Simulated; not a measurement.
**Cost against accuracy in the optics of WS2 (Tungstenite)**

How far do the settings move the optical read-outs of WS2 (Tungstenite)? The cell comes from an older database entry, whose edges can differ from later determinations, mostly by under a per cent.

Main program and level: unnamed code; DFT, PBE, plane-wave PAW, default files, scalar-relativistic, independent-particle optical response without local fields.

The database entry behind the starting cell differs from later determinations by our own check (an axis about 1.4 % long against later determinations), so it need not match the best structure at ambient conditions.

## Step 1: The structure

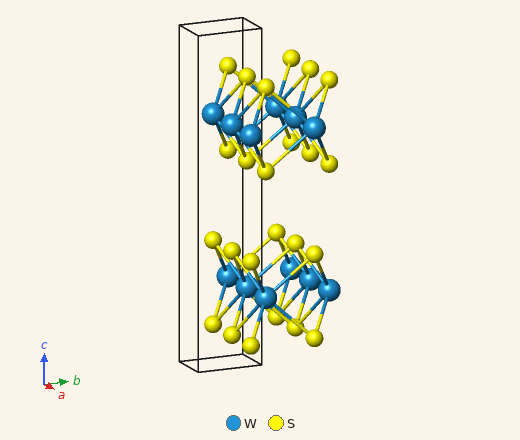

The cell as given, slightly off an axis (tungsten blue, sulfur yellow). 3×2×1 cells are drawn.

## Step 2: Spectrum

The spectrum is a sum over vertical transitions between filled and empty bands at the fixed density, so many empty bands are needed.

File input.yaml:

```yaml
crystal:
  lattice:
    - [3.18, 0.0, 0.0]
    - [-1.59, 2.753960784, 0.0]
    - [0.0, 0.0, 12.5]
  atoms:
    - { symbol: W, position: [0.6666666667, 0.3333333333, 0.75] }
    - { symbol: W, position: [0.3333333333, 0.6666666667, 0.25] }
    - { symbol: S, position: [0.6666666667, 0.3333333333, 0.375] }
    - { symbol: S, position: [0.3333333333, 0.6666666667, 0.875] }
    - { symbol: S, position: [0.6666666667, 0.3333333333, 0.125] }
    - { symbol: S, position: [0.3333333333, 0.6666666667, 0.625] }
kpoints:
  mp_grid: { grid: [9, 9, 2] }
scf:
  occupations: { method: fixed }
hamiltonian:
  xc: pbe
  pseudopotentials: { kind: paw }
output:
  optics:
    e_range: [0, 14]
    de: 0.05
    sigma: 0.1
    nscf_kmesh: { grid: [9, 9, 2] }
    bands: { spectra_wanted_up_to: 14 }
```

Command:

```bash
$ dft run input.yaml --threads 4 --pin off --max-ram 8192MiB --backend cpu --events-out ev --progress --plain --runs-dir out
```

Numbers of over 12 decimals in the logs are rounded to 6 here.

What it wrote:

```text
[...]
Crystal: 6 atoms, lattice volume = 109.470 Å³
Basis set: ecut = 420 eV, 2129 PW (Γ)
Bands: 32, of which v1, the nominal top of the filled ones, is band 26 counted from 1 (25 counted from 0)
[...]
Space group: P63/mmc (ITA 194), of the structure as read, at distance tolerance 4.8e-5 Å
k-points: 24 of 162
[...]
preconditioner: auto → Resta (q_TF=auto, 2.410 Å⁻¹)  ε∞=7.5  [insulator: Δε(μ)=1.137 eV  Ē_g=8.378 eV  n_scr=26 (ndim 8)  ℏωp=21.3 eV  f_vac=0.025  ε∞_Penn≈7.5]
[...]
SCF 1 converged in 9 iterations: F = -24382.799755 eV  dr2 = 1.21e-12
[...]
SCF converged after 9 iterations
Free energy (F): -24382.799755 eV
[...]
Fermi energy:    11.265513 eV
[...]
(head of the table of spectra)
# eps_inf(xx yy zz) = 14.432461 14.432461 8.834985
# eps_inf_bands = all
# eps_inf_summed_bands(xx yy zz) = 14.381947 14.381947 8.786957
# eps_inf_completed(xx yy zz) = 14.432461 14.432461 8.834985
# k_sum = mesh_cells
# eps2_relative_error = 0.0006
# eps_inf_relative_error = 0.0038
# f_sum_n_eff(xx yy zz) = 42.390795 42.390795 42.752648 of n_electrons = 52.000000
# f_sum_n_eff_momentum_only(xx yy zz) = 44.369274 44.369274 44.621123
# n_bands = 66
# n_bands_set_by = photon_energy
# valid_up_to_ev = 19.447405
# evaluated_top_ev = 98.000000
# all_electron_strengths = true
# band_completion = completed
# lanczos_steps = 7
# wanted_up_to_ev = 14.000000
# change_inside_cells = 0.0004 (estimated)
```

It took 57 s on 4 threads of Arm Neoverse V1, shared host; peak memory 1.1 GiB.

Numbers from this step:

* electronic dielectric constant ε∞, mean over x, y and z (by symmetry where fewer were run): 12.57
* absorption onset, first axis (α over 10⁴ cm⁻¹, or the direct gap if that lies higher): 1.739 eV
* main peak of Im epsilon, first axis: 2.733 eV
* photocurrent from vertical transitions in a film 500 nm thick on a perfect mirror (two passes), AM1.5G, no front reflection, all carriers collected: 21.36 mA/cm²
* least direct gap on the mesh: 1.739 eV
* bands summed: 66
* spectra valid up to: 19.45 eV
* program's estimate of the k-sum error in Im epsilon: 0.06 %
* electrons in the f-sum: 42.39

The Im ε has structure finer than the step of the table below, so its rows give means over 1 eV, whole bins alone (the curve runs from 0 to 14 eV). Peaks (eV: height): E ∥ x or y 2.8: 23.4, 4.6: 16.6; E ∥ z 6.1: 21.1, 8.8: 12.6.

The Im ε by photon energy; means over each step:

```csv
photon energy (eV),E ∥ x or y,E ∥ z
1,0,0
2,5.49,0.0417
3,19.9,3.50
4,13.3,4.38
5,13.4,9.76
6,10.1,16.4
7,7.25,7.48
8,4.72,7.69
9,4.10,11.0
10,4.35,7.41
11,4.47,4.42
12,3.37,2.87
13,2.71,1.82
```

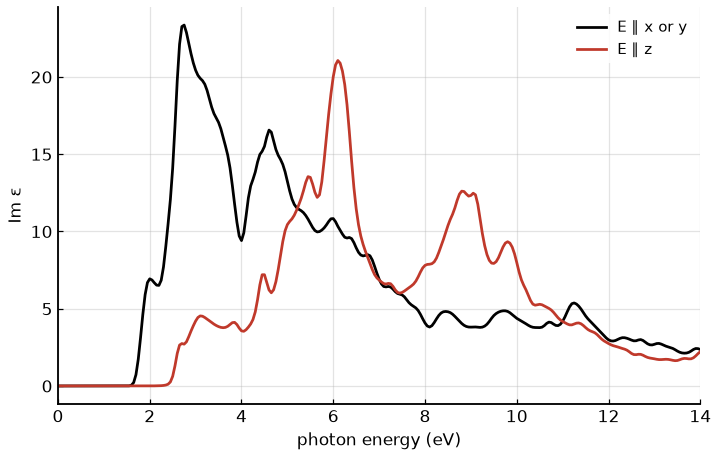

Im ε against photon energy.

## Step 3: Scissors of 0.4 eV

The gap is opened by hand; the transitions move up and the static response falls.

input.yaml: that of step 2 with these lines changed.

```diff
@@ -24,2 +24,3 @@
     sigma: 0.1
+    scissors: 0.4
     nscf_kmesh: { grid: [9, 9, 2] }
```

What it wrote:

```text
[...]
Crystal: 6 atoms, lattice volume = 109.470 Å³
Basis set: ecut = 420 eV, 2129 PW (Γ)
Bands: 32, of which v1, the nominal top of the filled ones, is band 26 counted from 1 (25 counted from 0)
[...]
k-points: 24 of 162
[...]
SCF 1 converged in 9 iterations: F = -24382.799755 eV  dr2 = 1.21e-12
[...]
SCF converged after 9 iterations
Free energy (F): -24382.799755 eV
[...]
Fermi energy:    11.265513 eV
[...]
(head of the table of spectra)
# eps_inf(xx yy zz) = 13.166643 13.166643 8.343176
# eps_inf_bands = all
# eps_inf_summed_bands(xx yy zz) = 13.114916 13.114916 8.294515
# eps_inf_completed(xx yy zz) = 13.166643 13.166643 8.343176
# k_sum = mesh_cells
# eps2_relative_error = 0.0006
# eps_inf_relative_error = 0.0039
# f_sum_n_eff(xx yy zz) = 42.263349 42.263349 42.650570 of n_electrons = 52.000000
# f_sum_n_eff_momentum_only(xx yy zz) = 44.263826 44.263826 44.538230
# n_bands = 65
# n_bands_set_by = photon_energy
# valid_up_to_ev = 19.668922
# evaluated_top_ev = 98.350000
# all_electron_strengths = true
# band_completion = completed
# lanczos_steps = 7
# wanted_up_to_ev = 14.000000
# change_inside_cells = 0.0004 (estimated)
```

Wall time 52 s (4 threads); peak memory 1.1 GiB; 3.4 min of CPU time.

Numbers from this step:

```
electronic dielectric constant ε∞, mean over x, y and z (by symmetry where fewer were run)                                                          : 11.56
absorption onset, first axis (α over 10⁴ cm⁻¹, or the direct gap if that lies higher)                                                               : 2.139 eV
main peak of Im epsilon, first axis                                                                                                                 : 3.133 eV
photocurrent from vertical transitions in a film 500 nm thick on a perfect mirror (two passes), AM1.5G, no front reflection, all carriers collected : 11.72 mA/cm²
least direct gap on the mesh                                                                                                                        : 2.139 eV
bands summed                                                                                                                                        : 65
spectra valid up to                                                                                                                                 : 19.67 eV
electrons in the f-sum                                                                                                                              : 42.26
```

The Im ε, E ∥ x or y has structure finer than the step of the table below, so its rows give means over 1 eV, whole bins alone (the curve runs from 0 to 14 eV). Peaks (eV: height): base run 2.8: 23.4, 4.6: 16.6; scissors of 0.4 eV 3.1: 23.4, 5.0: 16.6.

The runs together, line E ∥ x or y. Im ε, E ∥ x or y against photon energy; means over each step:

```csv
photon energy (eV),base run,scissors of 0.4 eV
1,0,0
2,5.49,2.01
3,19.9,16.0
4,13.3,15.2
5,13.4,14.4
6,10.1,10.7
7,7.25,8.62
8,4.72,5.43
9,4.10,4.28
10,4.35,4.39
11,4.47,4.00
12,3.37,4.19
13,2.71,2.91
```

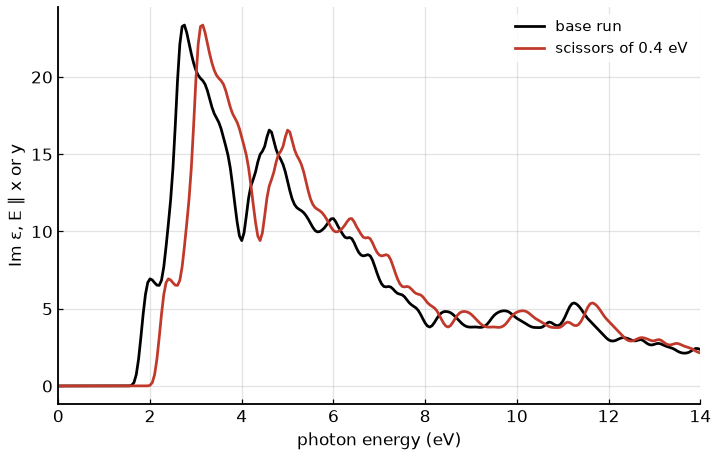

Im ε, E ∥ x or y, plotted against photon energy.

ε∞ goes from 12.6 to 11.6, the least direct gap goes from 1.74 to 2.14 eV, the onset goes from 1.74 to 2.14 eV and the main peak goes from 2.73 to 3.13 eV, at about the same cost.

## Step 4: Scissors of 0.8 eV

input.yaml: that of step 3 with these lines changed.

```diff
@@ -24,3 +24,3 @@
     sigma: 0.1
-    scissors: 0.4
+    scissors: 0.8
     nscf_kmesh: { grid: [9, 9, 2] }
```

What it wrote:

```text
[...]
Crystal: 6 atoms, lattice volume = 109.470 Å³
Basis set: ecut = 420 eV, 2129 PW (Γ)
Bands: 32, of which v1, the nominal top of the filled ones, is band 26 counted from 1 (25 counted from 0)
[...]
k-points: 24 of 162
[...]
SCF 1 converged in 9 iterations: F = -24382.799755 eV  dr2 = 1.21e-12
[...]
SCF converged after 9 iterations
Free energy (F): -24382.799755 eV
[...]
Fermi energy:    11.265513 eV
[...]
(head of the table of spectra)
# eps_inf(xx yy zz) = 12.148878 12.148878 7.917586
# eps_inf_bands = all
# eps_inf_summed_bands(xx yy zz) = 12.096210 12.096210 7.867844
# eps_inf_completed(xx yy zz) = 12.148878 12.148878 7.917586
# k_sum = mesh_cells
# eps2_relative_error = 0.0006
# eps_inf_relative_error = 0.0039
# f_sum_n_eff(xx yy zz) = 42.148520 42.148520 42.534570 of n_electrons = 52.000000
# f_sum_n_eff_momentum_only(xx yy zz) = 44.162459 44.162459 44.443620
# n_bands = 64
# n_bands_set_by = photon_energy
# valid_up_to_ev = 19.112458
# evaluated_top_ev = 97.450000
# all_electron_strengths = true
# band_completion = completed
# lanczos_steps = 7
# wanted_up_to_ev = 14.000000
# change_inside_cells = 0.0004 (estimated)
```

Elapsed: 52 s, on 4 threads; peak memory 1.1 GiB.

Numbers from this step:

```
electronic dielectric constant ε∞, mean over x, y and z (by symmetry where fewer were run)                                                          : 10.74
absorption onset, first axis (α over 10⁴ cm⁻¹, or the direct gap if that lies higher)                                                               : 2.539 eV
main peak of Im epsilon, first axis                                                                                                                 : 3.534 eV
photocurrent from vertical transitions in a film 500 nm thick on a perfect mirror (two passes), AM1.5G, no front reflection, all carriers collected : 5.738 mA/cm²
least direct gap on the mesh                                                                                                                        : 2.539 eV
bands summed                                                                                                                                        : 64
spectra valid up to                                                                                                                                 : 19.11 eV
electrons in the f-sum                                                                                                                              : 42.15
```

The runs together, line E ∥ x or y. Im ε, E ∥ x or y against photon energy; read off at these points:

```csv
photon energy (eV),base run,scissors of 0.8 eV
1.50,5.4e-4,0
2.00,6.93,0
2.50,14.1,0.731
2.75,23.4,6.69
3.00,20.4,6.51
3.50,17.1,23.3
4.00,9.41,19.5
4.50,15.5,14.9
4.60,16.6,13.0
5.00,13.3,12.9
5.40,11.0,16.6
5.50,10.5,15.9
6.00,10.8,11.5
6.50,8.94,9.99
7.00,6.91,9.83
7.50,5.89,8.45
8.00,4.07,6.44
8.50,4.80,5.25
9.00,3.81,4.10
9.50,4.56,4.35
10.00,4.38,3.79
10.50,3.78,4.86
11.00,4.19,4.02
11.50,4.53,4.13
12.00,2.99,5.32
12.50,2.97,3.89
13.00,2.70,3.01
13.50,2.26,3.00
14.00,2.36,2.64
```

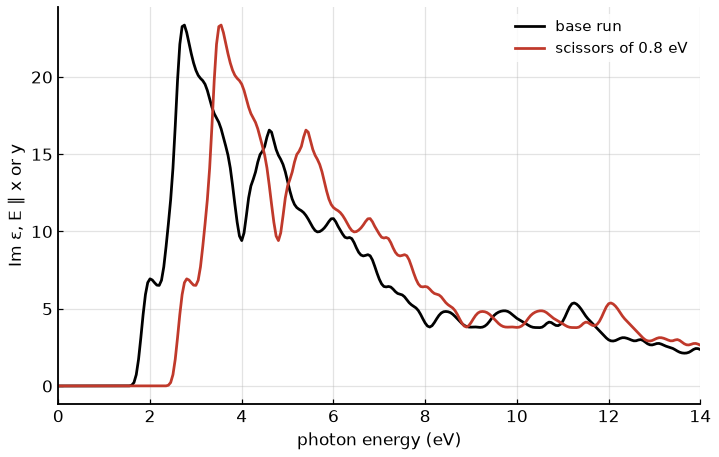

Im ε, E ∥ x or y, plotted against photon energy.

ε∞ goes from 12.6 to 10.7, the least direct gap goes from 1.74 to 2.54 eV, the onset goes from 1.74 to 2.54 eV and the main peak goes from 2.73 to 3.53 eV, at about the same cost.

## Step 5: Scissors of 1.2 eV

input.yaml: that of step 4 with these lines changed.

```diff
@@ -24,3 +24,3 @@
     sigma: 0.1
-    scissors: 0.8
+    scissors: 1.2
     nscf_kmesh: { grid: [9, 9, 2] }
```

What it wrote:

```text
[...]
Crystal: 6 atoms, lattice volume = 109.470 Å³
Basis set: ecut = 420 eV, 2129 PW (Γ)
Bands: 32, of which v1, the nominal top of the filled ones, is band 26 counted from 1 (25 counted from 0)
[...]
k-points: 24 of 162
[...]
SCF 1 converged in 9 iterations: F = -24382.799755 eV  dr2 = 1.21e-12
[...]
SCF converged after 9 iterations
Free energy (F): -24382.799755 eV
[...]
Fermi energy:    11.265513 eV
[...]
(head of the table of spectra)
# eps_inf(xx yy zz) = 11.307939 11.307939 7.544733
# eps_inf_bands = all
# eps_inf_summed_bands(xx yy zz) = 11.252926 11.252926 7.491419
# eps_inf_completed(xx yy zz) = 11.307939 11.307939 7.544733
# k_sum = mesh_cells
# eps2_relative_error = 0.0007
# eps_inf_relative_error = 0.0039
# f_sum_n_eff(xx yy zz) = 41.953103 41.953103 42.308378 of n_electrons = 52.000000
# f_sum_n_eff_momentum_only(xx yy zz) = 43.969729 43.969729 44.213980
# n_bands = 62
# n_bands_set_by = photon_energy
# valid_up_to_ev = 17.078131
# evaluated_top_ev = 96.800000
# all_electron_strengths = true
# band_completion = completed
# lanczos_steps = 7
# wanted_up_to_ev = 14.000000
# change_inside_cells = 0.0003 (estimated)
```

The job ended after 50 s (4 threads; peak memory 1.1 GiB; 3.3 min of CPU time).

Read-outs, printed or worked out from the files:

| Item | Value |
| --- | --- |
| electronic dielectric constant ε∞, mean over x, y and z (by symmetry where fewer were run) | 10.05 |
| absorption onset, first axis (α over 10⁴ cm⁻¹, or the direct gap if that lies higher) | 2.939 eV |
| main peak of Im epsilon, first axis | 3.933 eV |
| photocurrent from vertical transitions in a film 500 nm thick on a perfect mirror (two passes), AM1.5G, no front reflection, all carriers collected | 2.211 mA/cm² |
| least direct gap on the mesh | 2.939 eV |
| bands summed | 62 |
| spectra valid up to | 17.08 eV |
| program's estimate of the k-sum error in Im epsilon | 0.07 % |
| electrons in the f-sum | 41.95 |

The runs together, line E ∥ x or y. Table of Im ε, E ∥ x or y by photon energy; read off at these points:

```csv
photon energy (eV),base run,scissors of 1.2 eV
1.50,5.4e-4,0
2.00,6.93,0
2.50,14.1,0
2.75,23.4,0.00617
3.00,20.4,3.13
3.50,17.1,7.71
4.00,9.41,22.9
4.50,15.5,18.6
4.60,16.6,17.6
5.00,13.3,13.0
5.50,10.5,13.8
5.80,10.2,16.6
6.00,10.8,14.9
6.50,8.94,11.3
7.00,6.91,10.2
7.50,5.89,9.57
8.00,4.07,8.43
8.50,4.80,6.27
9.00,3.81,5.05
9.50,4.56,4.56
10.00,4.38,4.04
10.50,3.78,3.87
11.00,4.19,4.83
11.50,4.53,3.85
12.00,2.99,4.00
12.50,2.97,5.30
13.00,2.70,3.57
13.50,2.26,3.12
14.00,2.36,2.83
```

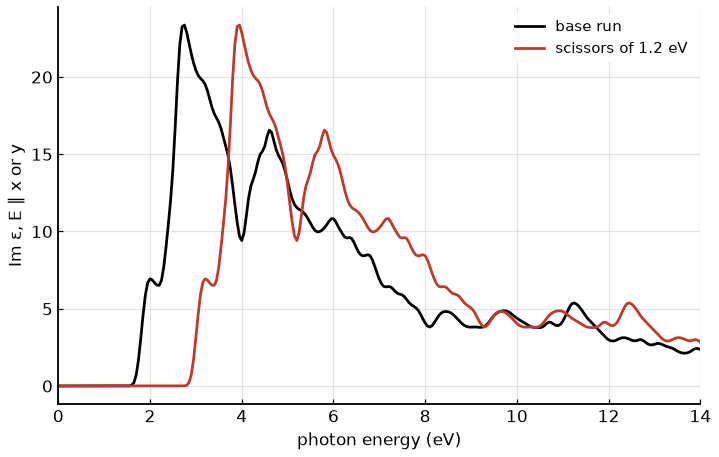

Im ε, E ∥ x or y, plotted against photon energy.

ε∞ goes from 12.6 to 10.1, the least direct gap goes from 1.74 to 2.94 eV, the onset goes from 1.74 to 2.94 eV and the main peak goes from 2.73 to 3.93 eV, at about the same cost.

## Step 6: Scissors of 1.6 eV

input.yaml: that of step 5 with these lines changed.

```diff
@@ -24,3 +24,3 @@
     sigma: 0.1
-    scissors: 1.2
+    scissors: 1.6
     nscf_kmesh: { grid: [9, 9, 2] }
```

What it wrote:

```text
[...]
Crystal: 6 atoms, lattice volume = 109.470 Å³
Basis set: ecut = 420 eV, 2129 PW (Γ)
Bands: 32, of which v1, the nominal top of the filled ones, is band 26 counted from 1 (25 counted from 0)
[...]
k-points: 24 of 162
[...]
SCF 1 converged in 9 iterations: F = -24382.799755 eV  dr2 = 1.21e-12
[...]
SCF converged after 9 iterations
Free energy (F): -24382.799755 eV
[...]
Fermi energy:    11.265513 eV
[...]
(head of the table of spectra)
# eps_inf(xx yy zz) = 10.598606 10.598606 7.214360
# eps_inf_bands = all
# eps_inf_summed_bands(xx yy zz) = 10.542271 10.542271 7.158933
# eps_inf_completed(xx yy zz) = 10.598606 10.598606 7.214360
# k_sum = mesh_cells
# eps2_relative_error = 0.0007
# eps_inf_relative_error = 0.0042
# f_sum_n_eff(xx yy zz) = 41.848904 41.848904 42.186829 of n_electrons = 52.000000
# f_sum_n_eff_momentum_only(xx yy zz) = 43.873970 43.873970 44.083139
# n_bands = 61
# n_bands_set_by = photon_energy
# valid_up_to_ev = 17.478131
# evaluated_top_ev = 96.850000
# all_electron_strengths = true
# band_completion = completed
# lanczos_steps = 6
# wanted_up_to_ev = 14.000000
# change_inside_cells = 0.0003 (estimated)
```

Wall time 49 s (4 threads); peak memory 1.1 GiB; 3.2 min of CPU time.

Read-outs, printed or worked out from the files:

```
electronic dielectric constant ε∞, mean over x, y and z (by symmetry where fewer were run)                                                          : 9.471
absorption onset, first axis (α over 10⁴ cm⁻¹, or the direct gap if that lies higher)                                                               : 3.339 eV
main peak of Im epsilon, first axis                                                                                                                 : 4.334 eV
photocurrent from vertical transitions in a film 500 nm thick on a perfect mirror (two passes), AM1.5G, no front reflection, all carriers collected : 0.7324 mA/cm²
least direct gap on the mesh                                                                                                                        : 3.339 eV
bands summed                                                                                                                                        : 61
spectra valid up to                                                                                                                                 : 17.48 eV
electrons in the f-sum                                                                                                                              : 41.85
```

The Im ε, E ∥ x or y has structure finer than the step of the table below, so its rows give means over 1 eV, whole bins alone (the curve runs from 0 to 14 eV). Peaks (eV: height): base run 2.8: 23.4, 4.6: 16.6; scissors of 1.6 eV 4.3: 23.4, 6.2: 16.6.

The runs together, line E ∥ x or y. Table of Im ε, E ∥ x or y by photon energy; means over each step:

```csv
photon energy (eV),base run,scissors of 1.6 eV
1,0,0
2,5.49,0
3,19.9,0.673
4,13.3,13.2
5,13.4,17.3
6,10.1,13.7
7,7.25,11.3
8,4.72,9.37
9,4.10,6.00
10,4.35,4.34
11,4.47,4.27
12,3.37,4.03
13,2.71,4.44
```

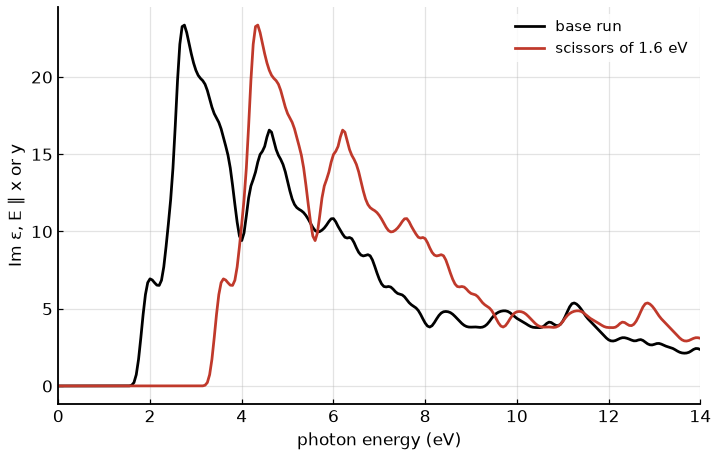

Im ε, E ∥ x or y, plotted against photon energy.

ε∞ goes from 12.6 to 9.47, the least direct gap goes from 1.74 to 3.34 eV, the onset goes from 1.74 to 3.34 eV and the main peak goes from 2.73 to 4.33 eV, at about the same cost.

[end of part 1 of 2]

[Logs are printed without paths, hosts, clocks, repeated set-up lines and the standing remarks that a program may print on its own settings, such as how far it seeks lower states.]

[Hosts, paths, dates, database ids (printed as entryN), source tags and the programs' standing remarks are cut or masked in the printed files.]
